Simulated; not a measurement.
## Single-point calculation, with input and output: BaAlSi

BaAlSi (P-6m2, 3 atoms in the cell), computed with DFT PBE, scalar-relativistic, plane waves, PAW, no spin polarisation.

The structure derives from a Materials Project entry. Figures and captions count atoms from 1; the log counts them from 0 in places.

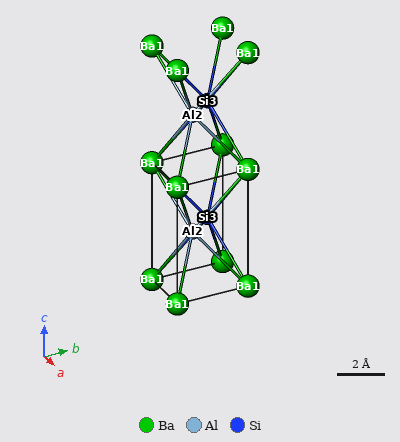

**Figure 1.** The input geometry (ball-and-stick view of the cell of the calculation, repeated 1 × 1 × 2, seen slightly off an axis; atoms are numbered from 1 in the order of the input).

**Input**
```yaml
crystal:
  lattice:
    - [4.307614419, 0.0, 0.0]
    - [-2.1538072095, 3.7305035166, 0.0]
    - [0.0, 0.0, 5.22585497]
  atoms:
    - { symbol: Ba, position: [0.0, 0.0, 0.0] }
    - { symbol: Al, position: [0.66666667, 0.33333333, 0.5] }
    - { symbol: Si, position: [0.33333333, 0.66666667, 0.5] }
basis:
  ecutwfc: 420
  fft_grid_basis: typed
kpoints:
  mp_grid: { grid: [9, 9, 8] }
hamiltonian:
  xc: pbe
scf:
  occupations: { method: gaussian, width: 0.05 }
  n_extra_bands: 6
output:
  forces: true
  stress: false
  eigenvalues: true
  bader: false
  write_density: false
  volumetric_format: npy
  band_densities:
    - { e_range: [-0.25, 0.25] }
    - { e_range: [-1.2, 0.0] }
    - { e_range: [0.0, 1.2] }
    - { e_range: [-5.63, -0.81] }
    - { e_range: [-9.24, -7.15] }
    - { e_range: [-13.4, -12.75] }
    - { e_range: [-27.81, -27.7] }
  dos:
    e_range: [-30, 8]
    de: 0.02
    method: { smearing: { sigma: 0.03, scheme: gaussian } }
    projected: { site_lists: { Al: [Al], Ba: [Ba], Si: [Si] } }
checkpoint:
  read: start.run
  write: ck
  compress: false
  write_wavefunctions: false
  write_every: 100000
```

Run on 1 thread of Intel Xeon @ 2.50GHz (Skylake/Cascade Lake), 192 GiB of memory available, shared host.

Run as:
```bash
dft run input.yaml --threads 1 --pin off --max-ram 2560MiB --backend cpu --events-out ev --progress --plain --runs-dir out
```

**Log**
```
scf.n_extra_bands = 6 over 9 filled bands (N_el = 17.0): the run solves 15 bands
Engine: dft, x86_64-unknown-linux-gnu
Pseudopotentials: kind: paw
Pseudopotential: Ba, paw, valence charge 10, recommended cutoff 420 eV (normal), Ba.paw
Pseudopotential: Al, paw, valence charge 3, recommended cutoff 420 eV (normal), Al.paw
Pseudopotential: Si, paw, valence charge 4, recommended cutoff 420 eV (normal), Si.paw
Functional definition: PBE
  parameter kappa = 0.804
  parameter beta = 0.06672455060314922
  exchange = pbe_x(kappa = kappa, mu = beta*pi^2/3)
  correlation = pbe_c(beta = beta)
Crystal: 3 atoms, lattice volume = 83.977 Å³
Basis set: ecut = 420 eV, 1607 PW (Γ), exchange–correlation on 60×60×72 points (8 copies of the dense FFT grid, shifted against one another)
Bands: 15, of which v1, the nominal top of the filled ones, is band 9 counted from 1 (8 counted from 0)
Symmetry: 12 space group operations
Space group: P-6m2 (ITA 187), of the structure as read, at distance tolerance 4.4e-5 Å
k-points: 60 of 648 (time reversal used)
Non-local potential: Ba, projectors of the file, l = 0: 3, l = 1: 2, l = 2: 2, l = 3: 2
Non-local potential: Al, projectors of the file, l = 0: 2, l = 1: 2, l = 2: 1
Non-local potential: Si, projectors of the file, l = 0: 2, l = 1: 2, l = 2: 2
PAW form: soft (Blöchl's): semilocal exchange-correlation on the pseudo side does not see the compensation charge
PAW one-centre angular grid: Ba, 194 points (default); XC on 64 Gauss nodes
PAW one-centre angular grid: Al, 110 points (default); XC on 64 Gauss nodes
PAW one-centre angular grid: Si, 110 points (default); XC on 64 Gauss nodes
Initial density: read from a saved state, or passed on in memory by an earlier SCF of this step, an earlier step, the calling program or the single point that the run made first
Stability of the state it starts from, as read at its close in the unpolarized treatment: not read negative (Ritz values of 1 − χ₀K, real part plus size of imaginary part, from 0.98 to 2.1, by its mixing steps under the symmetry group of the SCF that read it)
Initial wavefunctions: pseudopotential atomic-orbital guess
Functional: x = pbe(κ = 0.804, μ = 0.2195149727645171), c = pbe(β = 0.06672455060314922)
iter 1 solved again at ethr=1.30e-6 eV; its pass at ethr=3.10e-3 eV (dr2=2.20e-4 eV) is discarded
SCF iter   1: F=—  HF=-7124.044452 eV  |F-HF|=—  |Δ(HF+E_count)|=         —  Δρ=2.91e-6  dr2=9.60e-9  ethr=1.30e-6  ⟨swp⟩=2.3  Hψ=9012  notcnv=0
eigensolver tolerance schedule: the retry pair's looser diagonalisation over-reported the residual by 22952.81 of it (diagonalisation noise at an unbounded share of the residual, at the tolerance the schedule requests for it); recorded, not acted on — ethr = c·dr2/N_el stays at c = 1.0e-1
preconditioner: auto → Kerker (q_TF=auto, 2.091 Å⁻¹)  [metal: Δε(μ)=0.044 eV  Ē_g=10.620 eV  σ=0.050 eV  W_gap=0.46  n_scr=20 (ndim 8)  ℏωp=15.7 eV  f_vac=0.000  D(μ)=0.85/eV (n_scr^D=2)]
SCF iter   2: F=—  HF=-7124.044453 eV  |F-HF|=—  |Δ(HF+E_count)|=   6.26e-7  Δρ=1.82e-6  dr2=2.63e-9  ethr=5.64e-11  ⟨swp⟩=8.0  Hψ=4957  notcnv=0
SCF iter   3: F=-7124.044453 eV  HF=-7124.044453 eV  |F-HF|=2.96e-10  |Δ(HF+E_count)|=  7.26e-10  Δρ=8.30e-7  dr2=6.52e-10  ethr=1.55e-11  ⟨swp⟩=2.0  Hψ=2362  notcnv=0
SCF 1 converged in 3 iterations: F = -7124.044453 eV  dr2 = 6.52e-10
  greatest PAW one-centre occupation: 0.955 electrons in one spin orbital (limit 2), on the Ba atom at site 0 (counted from 0), in its partial waves of l = 0
SCF converged after 3 iterations
Free energy (F): -7124.044453 eV
Harris-Foulkes:  -7124.044453 eV  (|F-HF|=2.96e-10)
Internal energy: -7124.043392 eV  (E = F + TS)
E sigma→0 (E₀):  -7124.043922 eV
Entropy (-TS):   -0.001061 eV (-0.354 meV/atom)
Fermi energy:    7.392919 eV
--- Per-component energies (eV) ---
  E_band       = -40.881876
  E_kinetic    = 229.908480
  E_local      = -316.888671  (includes V_loc(G=0)·N_el)
  E_nonlocal   = 93.214646
  E_hartree    = 102.577021
  E_xc         = -262.223973
  E_vxc        = -210.363274  (∫ρ·V_xc dr)
  E_paw        = -6205.965039  (= ΣΔE_a)
  E_vpaw       = -41.907135  (= ΣTr[D̂ρ^β])
  E_aug_tail   = 0.000003  (compensation charges beyond the density's cutoff)
  E_ewald      = -764.665859
  E_smearing   = -0.001061  (= −TS)
  E_closure    = 0.000000  (closes the sum)
  Σ components = -7124.044453   (vs F -7124.044453, Δ=0.00e0)
--- Forces (eV/Å), atoms counted from 1 ---
  atom   1  Ba     0.00000000     0.00000000     0.00000000
  atom   2  Al     0.00000000     0.00000000     0.00000000
  atom   3  Si     0.00000000     0.00000000     0.00000000
  max |Σ_I F_I| component: 6.01e-17 eV/Å
--- Band table (eV; the first three rows and the last of 60) ---
  k-point 0: bands = ["-20.3904", "-5.7301", "-5.3961", "-5.3961", "-1.8140", "5.9463", "6.3124", "6.3124", "7.0138", "8.1833", "9.9837", "9.9837", "11.2150", "11.2150", "11.4010"]
  k-point 1: bands = ["-20.3900", "-5.7698", "-5.3949", "-5.3949", "-1.7117", "5.4522", "6.3436", "6.3436", "7.5080", "8.2454", "9.6820", "9.6820", "10.8621", "10.8621", "11.9251"]
  k-point 2: bands = ["-20.3889", "-5.8605", "-5.3922", "-5.3922", "-1.4586", "4.7292", "6.4236", "6.4236", "8.2366", "8.4542", "9.2501", "9.2501", "10.2953", "10.2953", "11.7437"]
  k-point 59: bands = ["-20.3357", "-5.7781", "-5.7760", "-5.6906", "-0.0441", "1.7916", "4.4817", "6.4282", "7.1925", "10.0927", "11.0617", "11.7601", "11.8884", "12.0141", "12.1581"]
--- Band densities, each state counted as filled ---
  window                                       electrons  max residual (eV)  cut levels
  e_range: [-0.25, 0.25]                        0.820988             1.0e-4           0
  e_range: [-1.2, 0]                            1.336420             9.2e-7           0
  e_range: [0, 1.2]                             1.459877             1.4e-4           0
  e_range: [-5.63, -0.81]                       6.000000             2.4e-6           0
  e_range: [-9.24, -7.15]                       2.000000             2.3e-6           0
  e_range: [-13.4, -12.75]                      6.000000             2.3e-6           0
  e_range: [-27.81, -27.7]                      2.000000             2.3e-6           0
```

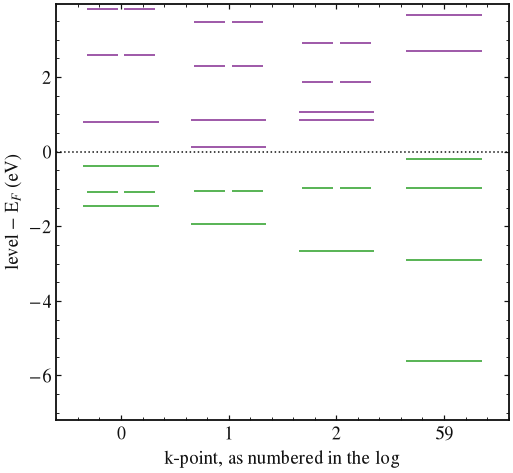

**Figure 2.** Kohn–Sham levels near the Fermi level (dotted) at the few k-points that the log prints; levels within 0.02 eV of each other stand side by side. The system is metallic on the full mesh.

**Key numbers**

| quantity | value |
| --- | --- |
| outcome | converged |
| space group (tolerance 0.01 Å) | P-6m2 (187) |
| electrons treated | 17 |
| free energy | −7124.0445 eV |
| Fermi energy | 7.393 eV |
| gap on the k-point mesh | none (metallic) |
| largest force (length of the vector) | under 0.001 eV/Å |
| wall time | 12 s |
| peak memory | 0.53 GiB |
